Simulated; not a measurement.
# C3H6BNO: single points with varied inputs, part 2 of 2

Gaussian basis; the settings change from run to run. The steps go on from the part before.

### Step 7. PBE0-DH/6-31++G**

Set apart from the defaults: charge +1, multiplicity 2, a point charge of 0.50 e beside it, high accuracy.

File in.yaml:

```yaml
crystal:
  periodic: [false, false, false]
  atoms:
    - {symbol: C, position_ang: [-0.348458, -1.637681, -0.061884]}
    - {symbol: B, position_ang: [-0.039614, -0.106788, 0.007119]}
    - {symbol: C, position_ang: [1.410387, 0.465918, -0.144504]}
    - {symbol: N, position_ang: [-1.130626, 0.794483, 0.216782]}
    - {symbol: C, position_ang: [-1.657447, 1.859164, 0.343374]}
    - {symbol: O, position_ang: [-2.239606, 2.859719, 0.475932]}
    - {symbol: H, position_ang: [-0.547766, -1.884846, -1.114365]}
    - {symbol: H, position_ang: [-1.237442, -1.929684, 0.499856]}
    - {symbol: H, position_ang: [0.498657, -2.257357, 0.240029]}
    - {symbol: H, position_ang: [1.886699, 0.421919, 0.844896]}
    - {symbol: H, position_ang: [2.032163, -0.146546, -0.802302]}
    - {symbol: H, position_ang: [1.450055, 1.506498, -0.470932]}
basis:
  gaussian: {orbitals: "6-31++G**", point_charges: [{charge: 0.50, position_ang: [4.802, -0.162, 0.797]}]}
total_charge: 1
magnetization: {spin_polarized: true, initial_magnetization: 1}
hamiltonian: {xc: {name: PBE0-DH}}
accuracy: high
```

Command:

```bash
$ dft run in.yaml --threads 4 --pin off --events-out ev --progress --plain --max-ram 10444MiB
```

The program printed:

```text
Functional definition: PBE0-DH
  name "PBE0-DH"
  cite "Brémond & Adamo, J. Chem. Phys. 135, 024106 (2011) doi:10.1063/1.3604569"
  cite "Perdew, Burke & Ernzerhof, Phys. Rev. Lett. 77, 3865 (1996) doi:10.1103/PhysRevLett.77.3865"
  parameter a = 1/2
  parameter c = 1/8
  exchange = (1 - a)*pbe_x + a*exact_x
  correlation = (1 - c)*pbe_c + c*(mp2_os + mp2_ss)
3180 factors; integrals over basis functions are off by at most 3.5e-9 eV
mean field evaluation 1: about -7388.7765 eV, gradient 5.0e1 eV
mean field evaluation 2: about -7388.8534 eV, gradient 5.0e1 eV
mean field evaluation 4: about -7399.1598 eV, gradient 8.7e0 eV
mean field evaluation 8: about -7399.5559 eV, gradient 4.4e-1 eV
mean field evaluation 16: about -7399.5713 eV, gradient 1.2e-2 eV
mean field evaluation 32: about -7399.5713 eV, gradient 2.9e-5 eV
mean field -7399.57126913 eV, -271.9292285309 hartree, gradient 8.4e-8 eV, S^2 0.782108; 2 other end points of the search recorded, 0 dependent functions left out
6 core orbitals not correlated: weight in the atoms' cores, before any rotation towards them, 1.000 or more for the frozen orbitals, at most 0.000 for the correlated occupied ones
reference -7399.57127457 eV, -271.9292287311 hartree; 16, 15 occupied and 128, 129 virtual orbitals, 3180 factors
second order -28.10154290 eV of doubles, -0.00000000 eV of singles
Total energy: -7403.08396744 eV, -272.0583178128 hartree
```

It took 12 s on 4 threads of Arm Neoverse V2, shared host; peak memory 0.93 GiB.

⟨S²⟩ 0.782.

### Step 8. B2PLYP/6-31G

Options: multiplicity 3, finite nuclei, the search for lower states set to off.

Changes to in.yaml since step 7:

```diff
@@ -16,6 +16,6 @@
 basis:
-  gaussian: {orbitals: "6-31++G**", point_charges: [{charge: 0.50, position_ang: [4.802, -0.162, 0.797]}]}
-total_charge: 1
-magnetization: {spin_polarized: true, initial_magnetization: 1}
-hamiltonian: {xc: {name: PBE0-DH}}
-accuracy: high
+  gaussian: {orbitals: 6-31G, nuclear_model: gaussian}
+magnetization: {spin_polarized: true, initial_magnetization: 2}
+hamiltonian: {xc: {name: B2PLYP}}
+scf: {lower_state_search: off}
+output: {forces: true}
```

Same command.

The program printed:

```text
Functional definition: B2PLYP
  name "B2PLYP"
  cite "Grimme, J. Chem. Phys. 124, 034108 (2006) doi:10.1063/1.2148954"
  cite "Becke, Phys. Rev. A 38, 3098 (1988) doi:10.1103/PhysRevA.38.3098"
  cite "Lee, Yang & Parr, Phys. Rev. B 37, 785 (1988) doi:10.1103/PhysRevB.37.785"
  parameter a = 0.53
  parameter c = 0.27
  exchange = (1 - a)*b88_x + a*exact_x
  correlation = (1 - c)*lyp_c + c*(mp2_os + mp2_ss)
these checks for a lower state are left out or cut short: starts, cluster_reference, orbital_swaps, neighbouring_geometries, increment
906 factors; integrals over basis functions are off by at most 1.8e-4 eV
mean field evaluation 1: about -7395.8252 eV, gradient 3.2e1 eV
mean field evaluation 2: about -7395.8241 eV, gradient 3.1e1 eV
mean field evaluation 4: about -7400.2554 eV, gradient 5.1e0 eV
mean field evaluation 8: about -7400.4276 eV, gradient 3.9e-1 eV
mean field evaluation 16: about -7400.4516 eV, gradient 1.4e-2 eV
mean field evaluation 32: about -7400.4516 eV, gradient 3.2e-5 eV
mean field -7400.45156768 eV, -271.9615789061 hartree, gradient 5.8e-6 eV, S^2 2.044292; 0 other end points of the search recorded, 0 dependent functions left out
6 core orbitals not correlated: weight in the atoms' cores, before any rotation towards them, 1.000 or more for the frozen orbitals, at most 0.000 for the correlated occupied ones
reference -7400.45169354 eV, -271.9615835312 hartree; 17, 15 occupied and 43, 45 virtual orbitals, 906 factors
second order -18.83872248 eV of doubles, -0.00000000 eV of singles
the calculation of the forces begins
Total energy: -7405.53814861 eV, -272.1485073074 hartree
Atom 0 at    -0.348458    -1.637681    -0.061884 Å, force    -0.119217    -1.769922    -0.782692 eV/Å
Atom 1 at    -0.039614    -0.106788     0.007119 Å, force    -3.089122     0.985782     0.546895 eV/Å
Atom 2 at     1.410387     0.465918    -0.144504 Å, force     2.078627     0.735871     0.408966 eV/Å
Atom 3 at    -1.130626     0.794483     0.216782 Å, force     3.752998    -3.186086    -0.705017 eV/Å
Atom 4 at    -1.657447     1.859164     0.343374 Å, force     0.022424    -1.243836    -0.074957 eV/Å
Atom 5 at    -2.239606     2.859719     0.475932 Å, force    -2.461602     4.510436     0.584474 eV/Å
Atom 6 at    -0.547766    -1.884846    -1.114365 Å, force    -0.048511    -0.209149    -0.133348 eV/Å
Atom 7 at    -1.237442    -1.929684     0.499856 Å, force     0.008334     0.086016     0.233573 eV/Å
Atom 8 at     0.498657    -2.257357     0.240029 Å, force     0.107640     0.066071     0.246083 eV/Å
Atom 9 at     1.886699     0.421919     0.844896 Å, force     0.115518     0.078787     0.140769 eV/Å
Atom 10 at     2.032163    -0.146546    -0.802302 Å, force    -0.250465    -0.119695    -0.285773 eV/Å
Atom 11 at     1.450055     1.506498    -0.470932 Å, force    -0.116624     0.065725    -0.178973 eV/Å
Dipole moment:     0.192106    -0.152493    -0.032508 e Å
Checks for a lower state left out: starts, cluster_reference, orbital_swaps, neighbouring_geometries, increment
```

Run time: 3.8 s. Hardware: 4 threads of Arm Neoverse V2, shared host.

Largest force 5.172 eV/Å, dipole 1.19 D, ⟨S²⟩ 2.044.

### Step 9. wB97X-V/cc-pVTZ-DK

This run has the search for lower states set to light.

Changes to in.yaml since step 8:

```diff
@@ -16,6 +16,4 @@
 basis:
-  gaussian: {orbitals: 6-31G, nuclear_model: gaussian}
-magnetization: {spin_polarized: true, initial_magnetization: 2}
-hamiltonian: {xc: {name: B2PLYP}}
-scf: {lower_state_search: off}
-output: {forces: true}
+  gaussian: {orbitals: cc-pVTZ-DK}
+hamiltonian: {xc: {name: wB97X-V}}
+scf: {lower_state_search: light}
```

Same command.

The program printed:

```text
Functional definition: wB97X-V
  name "wB97X-V"
  cite "Mardirossian & Head-Gordon, Phys. Chem. Chem. Phys. 16, 9904 (2014) doi:10.1039/C3CP54374A"
  cite "Becke, J. Chem. Phys. 107, 8554 (1997) doi:10.1063/1.475007"
  cite "Vydrov & Van Voorhis, J. Chem. Phys. 133, 244103 (2010) doi:10.1063/1.3521275"
  parameter omega = 0.3/bohr
  parameter cx = 0.167
  parameter cx1 = 0.603
  parameter cx2 = 1.194
  parameter css0 = 0.556
  parameter css1 = -0.257
  parameter cos0 = 1.219
  parameter cos1 = -1.850
  parameter b = 6.0
  parameter c = 0.01
  exchange = spin_sum(e_x_unif_sr(omega)*poly(b97_u_x, 1 - cx, cx1, cx2)) + cx*exact_x_sr(omega) + exact_x_lr(omega)
  correlation = spin_sum(e_c_pw_same_spin*poly(b97_u_same, css0, css1))
      + integral(e_c_pw_opposite_spin*poly(b97_u_opposite, cos0, cos1)) + vv10(b, c)
1413 factors; their error is unknown
336 factors; integrals over basis functions are off by at most 1.1e-5 eV
mean field evaluation 1: about -7420.7982 eV, gradient 6.1e1 eV
mean field evaluation 2: about -7422.9121 eV, gradient 5.4e1 eV
mean field evaluation 4: about -7427.7832 eV, gradient 2.0e0 eV
mean field evaluation 8: about -7427.7988 eV, gradient 7.8e-2 eV
mean field evaluation 16: about -7427.7794 eV, gradient 5.3e-5 eV
mean field -7427.77940764 eV, -272.9658585010 hartree, gradient 5.3e-5 eV, S^2 0.000000; 0 other end points of the search recorded, 0 dependent functions left out
reference -7427.77940570 eV, -272.9658584297 hartree; 22, 22 occupied and 242, 242 virtual orbitals, 1413 factors
Total energy: -7427.77940570 eV, -272.9658584297 hartree
Relativity: scalar
```

Run time: 6 s. Hardware: 4 threads of Arm Neoverse V2, shared host; peak memory 0.65 GiB.

### Step 10. PBEsol/STO-3G

This run has atoms shaken by 0.15 Å, D3(BJ) with three-body dispersion, high accuracy.

File in.yaml:

```yaml
crystal:
  periodic: [false, false, false]
  atoms:
    - {symbol: C, position_ang: [-0.515897, -1.471848, -0.160624]}
    - {symbol: B, position_ang: [-0.025557, -0.210085, -0.079843]}
    - {symbol: C, position_ang: [1.418196, 0.493406, 0.052877]}
    - {symbol: N, position_ang: [-1.188424, 0.886455, 0.269729]}
    - {symbol: C, position_ang: [-1.796216, 1.920674, 0.591380]}
    - {symbol: O, position_ang: [-2.239701, 2.421722, 0.389536]}
    - {symbol: H, position_ang: [-0.583677, -1.512992, -1.215158]}
    - {symbol: H, position_ang: [-1.601871, -1.938789, 0.691956]}
    - {symbol: H, position_ang: [0.571657, -2.260516, -0.002890]}
    - {symbol: H, position_ang: [1.909175, 0.324417, 0.605778]}
    - {symbol: H, position_ang: [2.013398, -0.315147, -0.985861]}
    - {symbol: H, position_ang: [1.695108, 1.297022, -0.434645]}
basis:
  gaussian: {orbitals: STO-3G}
hamiltonian: {xc: {name: PBEsol}, dispersion: d3bjatm}
accuracy: high
```

Same command.

The program printed:

```text
Functional definition: PBEsol
  name "PBEsol"
  cite "Perdew et al., Phys. Rev. Lett. 100, 136406 (2008) doi:10.1103/PhysRevLett.100.136406"
  cite "Perdew, Burke & Ernzerhof, Phys. Rev. Lett. 77, 3865 (1996) doi:10.1103/PhysRevLett.77.3865"
  parent pbesol
  exchange = pbesol_x
  correlation = pbesol_c
753 factors; integrals over basis functions are off by at most 3.5e-8 eV
mean field evaluation 1: about -7221.1494 eV, gradient 3.6e1 eV
mean field evaluation 2: about -7193.0574 eV, gradient 1.1e2 eV
mean field evaluation 4: about -7224.9684 eV, gradient 4.3e0 eV
mean field evaluation 8: about -7224.8329 eV, gradient 4.2e-1 eV
mean field evaluation 16: about -7224.8336 eV, gradient 1.1e-4 eV
mean field -7224.83359991 eV, -265.5077376285 hartree, gradient 6.6e-8 eV, S^2 0.000000; 0 other end points of the search recorded, 0 dependent functions left out
reference -7224.83360239 eV, -265.5077377197 hartree; 22, 22 occupied and 14, 14 virtual orbitals, 753 factors
Total energy: -7224.93356134 eV, -265.5114111433 hartree
```

It took 0.9 s on 4 threads of Arm Neoverse V2, shared host.

### Step 11. The runs in one table

| level | charge | multiplicity | geometry | functions | energy (eV) | time |
| --- | --- | --- | --- | --- | --- | --- |
| RPA/cc-pVTZ | 0 | 1 | shaken | 264 | -7422.364 | 4.4 s |
| r2SCAN/def2-TZVPD | 0 | 1 | relaxed | 279 | -7422.560 | 3.9 s |
| RPA/pcseg-2 | 0 | 1 | relaxed | 264 | -7416.671 | 3.5 s |
| BLYP/6-31G* | 0 | 3 | relaxed | 102 | -7416.729 | 1.2 s |
| BHLYP/x2c-TZVPPall | 0 | 1 | shaken | 270 | -7398.776 | 2.3 s |
| PBE0-DH/6-31++G** | 1 | 2 | relaxed, point charge | 150 | -7403.084 | 12 s |
| B2PLYP/6-31G | 0 | 3 | relaxed | 66 | -7405.538 | 3.8 s |
| wB97X-V/cc-pVTZ-DK | 0 | 1 | relaxed | 264 | -7427.779 | 6 s |
| PBEsol/STO-3G | 0 | 1 | shaken | 36 | -7224.934 | 0.9 s |

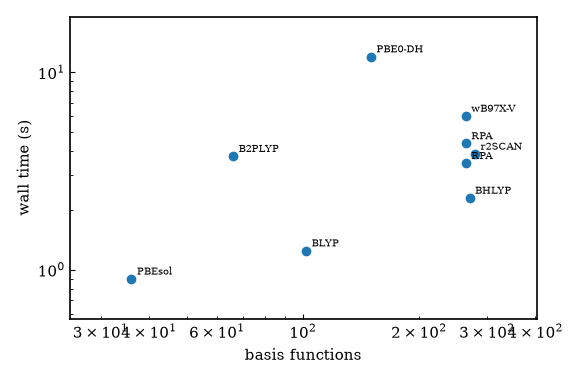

Wall time against the number of basis functions (shared host).

### Step 12. Summary of results

What follows sums up all 2 parts.

```
                                         quantity                    value
                                             runs                        9
                                         quickest     PBEsol/STO-3G, 0.9 s
                                          slowest  PBE0-DH/6-31++G**, 12 s
spread of total energies, same state and geometry                  11.1 eV
```

PBE0-DH/6-31++G** took 13 times as long as PBEsol/STO-3G. The jobs differ in tasks and options as well as level. Total energies at one charge and spin differ by 11 eV between levels, so only differences within one level mean anything.
